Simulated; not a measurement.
## Single-point calculation, with input and output: C₁₂H₁₀F₂W

System: C₁₂H₁₀F₂W (W(C6H5F)2).
Method: RKS PBE0-D4/def2-TZVP.

The geometry comes from this level: r2SCAN-D4/def2-SVP. Figures and captions count atoms from 1; the log counts them from 0 in places.

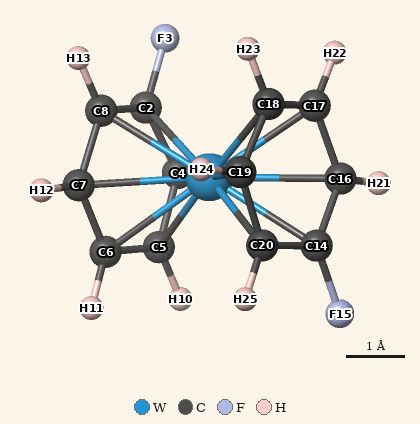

**Figure 1.** The input geometry (ball-and-stick view, seen at a tilt; atoms are numbered from 1 in the order of the input). Sticks mark near contacts. Bond lengths as drawn: C–C 1.41 to 1.44 Å, C–F 1.35 Å, C–H 1.09 Å and C–W 2.26 to 2.32 Å.

Input
```yaml
crystal:
  periodic: [false, false, false]
  atoms:
    - {symbol: W, position_ang: [0.008847, -0.001016, 0.000014]}
    - {symbol: C, position_ang: [-0.485129, 1.305673, 1.841496]}
    - {symbol: F, position_ang: [-0.963241, 2.564631, 1.840053]}
    - {symbol: C, position_ang: [-1.405187, 0.239109, 1.788365]}
    - {symbol: C, position_ang: [-0.902269, -1.108720, 1.762042]}
    - {symbol: C, position_ang: [0.505814, -1.314282, 1.844384]}
    - {symbol: C, position_ang: [1.415020, -0.227582, 1.788562]}
    - {symbol: C, position_ang: [0.919791, 1.123743, 1.735869]}
    - {symbol: H, position_ang: [-2.476936, 0.453358, 1.786142]}
    - {symbol: H, position_ang: [-1.591546, -1.956299, 1.774111]}
    - {symbol: H, position_ang: [0.896471, -2.335655, 1.808111]}
    - {symbol: H, position_ang: [2.492652, -0.412756, 1.775396]}
    - {symbol: H, position_ang: [1.586404, 1.989223, 1.768090]}
    - {symbol: C, position_ang: [-0.743678, -1.174325, -1.843707]}
    - {symbol: F, position_ang: [-1.477068, -2.303812, -1.844269]}
    - {symbol: C, position_ang: [-1.417740, 0.062604, -1.793332]}
    - {symbol: C, position_ang: [-0.641429, 1.273711, -1.764776]}
    - {symbol: C, position_ang: [0.778559, 1.177013, -1.842076]}
    - {symbol: C, position_ang: [1.437399, -0.077263, -1.783518]}
    - {symbol: C, position_ang: [0.667579, -1.293391, -1.733098]}
    - {symbol: H, position_ang: [-2.510562, 0.079670, -1.794927]}
    - {symbol: H, position_ang: [-1.135963, 2.247808, -1.778991]}
    - {symbol: H, position_ang: [1.376123, 2.092769, -1.804143]}
    - {symbol: H, position_ang: [2.529774, -0.123984, -1.766559]}
    - {symbol: H, position_ang: [1.136314, -2.280228, -1.763247]}
basis:
  gaussian: {orbitals: def2-TZVP, initial_orbitals: start.molden}
hamiltonian: {xc: pbe0, dispersion: d4}
scf: {omitted_lower_state_checks: [starts]}
output: {forces: true, orbitals: {seedname: orbitals}}
```

Machine: 4 threads of Arm Neoverse V2, 23 GiB of memory available, shared host.

Launched with:
```bash
dft run in.yaml --threads 4 --pin off --events-out ev --progress --plain --max-ram 6963MiB
```

Log
```
Functional definition: PBE0
  name "PBE0"
  cite "Adamo & Barone, J. Chem. Phys. 110, 6158 (1999) doi:10.1063/1.478522"
  cite "Perdew, Burke & Ernzerhof, Phys. Rev. Lett. 77, 3865 (1996) doi:10.1103/PhysRevLett.77.3865"
  parent pbe
  parameter a = 0.25
  parameter kappa = 0.804
  parameter beta = 0.06672455060314922
  exchange = (1 - a)*pbe_x(kappa = kappa, mu = beta*pi^2/3) + a*exact_x
  correlation = pbe_c(beta = beta)
these checks for a lower state are left out or cut short: starts
3312 factors; their error is unknown
mean field evaluation 1: about -19844.0522 eV, gradient 2.4e2 eV
mean field evaluation 2: about -19853.0866 eV, gradient 8.4e0 eV
mean field evaluation 4: about -19853.2377 eV, gradient 9.1e-1 eV
mean field evaluation 8: about -19853.2391 eV, gradient 2.5e-5 eV
mean field -19853.23906732 eV, -729.5930787152 hartree, gradient 2.5e-5 eV, S^2 0.000000; 0 other end points of the search recorded, 0 dependent functions left out
the calculation of the forces begins
reference -19853.23910810 eV, -729.5930802138 hartree; 57, 57 occupied and 477, 477 virtual orbitals, 3312 factors
Total energy: -19854.08729944 eV, -729.6242506708 hartree
Atom 0 at     0.008847    -0.001016     0.000014 Å, force     0.033728    -0.001346    -0.000056 eV/Å
Atom 1 at    -0.485129     1.305673     1.841496 Å, force     0.084526    -0.286493    -0.241567 eV/Å
Atom 2 at    -0.963241     2.564631     1.840053 Å, force     0.080779    -0.216968     0.070422 eV/Å
Atom 3 at    -1.405187     0.239109     1.788365 Å, force     0.155080     0.072981    -0.064136 eV/Å
Atom 4 at    -0.902269    -1.108720     1.762042 Å, force     0.135568     0.085941    -0.045982 eV/Å
Atom 5 at     0.505814    -1.314282     1.844384 Å, force    -0.039878     0.163918    -0.155311 eV/Å
Atom 6 at     1.415020    -0.227582     1.788562 Å, force    -0.158335    -0.036669    -0.088416 eV/Å
Atom 7 at     0.919791     1.123743     1.735869 Å, force    -0.145638    -0.049518     0.002952 eV/Å
Atom 8 at    -2.476936     0.453358     1.786142 Å, force     0.364939    -0.083431    -0.010931 eV/Å
Atom 9 at    -1.591546    -1.956299     1.774111 Å, force     0.241222     0.297241    -0.016014 eV/Å
Atom 10 at     0.896471    -2.335655     1.808111 Å, force    -0.129479     0.340485     0.014460 eV/Å
Atom 11 at     2.492652    -0.412756     1.775396 Å, force    -0.375098     0.064607    -0.004648 eV/Å
Atom 12 at     1.586404     1.989223     1.768090 Å, force    -0.224995    -0.307832    -0.026005 eV/Å
Atom 13 at    -0.743678    -1.174325    -1.843707 Å, force     0.142197     0.261484     0.242711 eV/Å
Atom 14 at    -1.477068    -2.303812    -1.844269 Å, force     0.125119     0.195099    -0.070585 eV/Å
Atom 15 at    -1.417740     0.062604    -1.793332 Å, force     0.135745    -0.104333     0.064543 eV/Å
Atom 16 at    -0.641429     1.273711    -1.764776 Å, force     0.114192    -0.113325     0.046674 eV/Å
Atom 17 at     0.778559     1.177013    -1.842076 Å, force    -0.073776    -0.152066     0.154441 eV/Å
Atom 18 at     1.437399    -0.077263    -1.783518 Å, force    -0.147709     0.069082     0.087953 eV/Å
Atom 19 at     0.667579    -1.293391    -1.733098 Å, force    -0.131641     0.078787    -0.003499 eV/Å
Atom 20 at    -2.510562     0.079670    -1.794927 Å, force     0.374301     0.004554     0.012180 eV/Å
Atom 21 at    -1.135963     2.247808    -1.778991 Å, force     0.172868    -0.341379     0.017078 eV/Å
Atom 22 at     1.376123     2.092769    -1.804143 Å, force    -0.198513    -0.305389    -0.014659 eV/Å
Atom 23 at     2.529774    -0.123984    -1.766559 Å, force    -0.380327     0.016054     0.003408 eV/Å
Atom 24 at     1.136314    -2.280228    -1.763247 Å, force    -0.154874     0.348516     0.024985 eV/Å
Dipole moment:     0.285002    -0.030356     0.000489 e Å
Checks for a lower state left out: starts
```

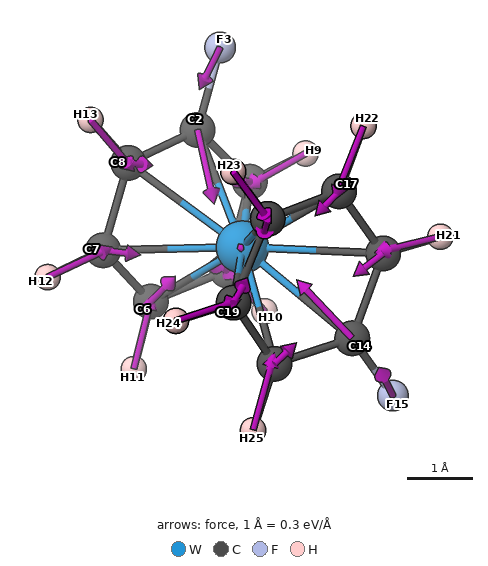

**Figure 2.** Forces on the atoms as pink arrows (ball-and-stick view, seen at a tilt; atoms are numbered from 1 in the order of the input). The largest act on C2, C14 (0.38 eV/Å); H10, H12, H13, H22, H24, H25 (0.38 eV/Å); H9, H21 (0.37 eV/Å); H11, H23 (0.36 eV/Å), among others. The geometry is not a stationary point of this energy.

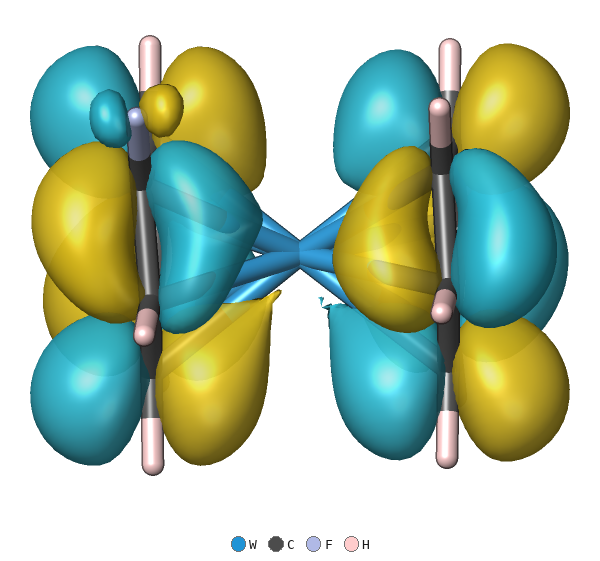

**Figure 3.** The LUMO at ±0.08 Å⁻³ᐟ² (yellow and cyan are the two phases), seen from the side. It is spread over the whole molecule. Its energy is −0.96 eV.

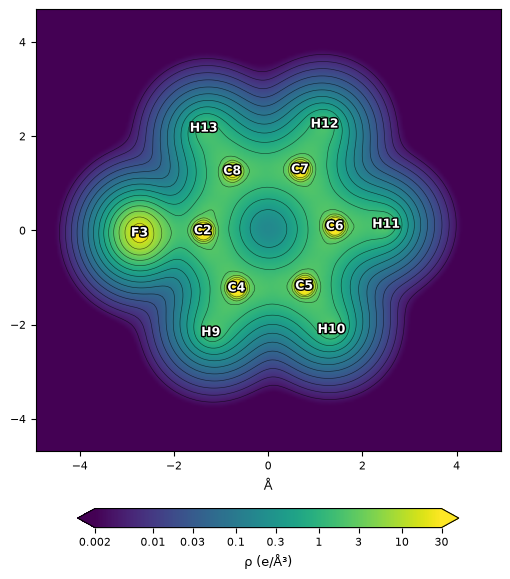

**Figure 4.** Electron density on the plane of atoms F3, C2 and C4. Atoms in the plane: C, F and H. C–C (1.41 Å): ρ at the midpoint is about 2.1 e/Å³. C–H (1.09 Å): ρ at the midpoint is about 2.1 e/Å³.

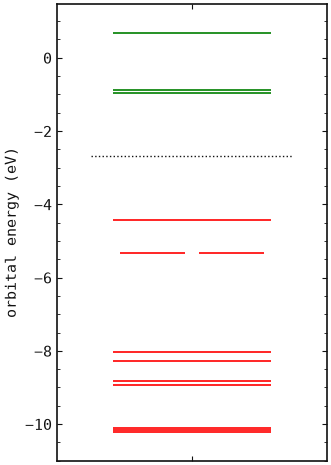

**Figure 5.** Orbital energies near the frontier; the dotted line parts filled from empty levels, and levels within 0.02 eV of each other stand side by side. Highest filled −4.42 eV, lowest empty −0.96 eV, 3.46 eV apart.

Summary

```csv
quantity,value
outcome,converged
total energy,−19854.0873 eV
mean-field energy,−19853.2391 eV
dispersion energy,−0.8482 eV
SCF solution under orbital rotations,stable
HOMO,−4.42 eV
LUMO,−0.96 eV
largest force (length of the vector),0.384 eV/Å
dipole moment,1.38 D
wall time,53 s (CPU time 3.4 min)
peak memory,3.7 GiB
```
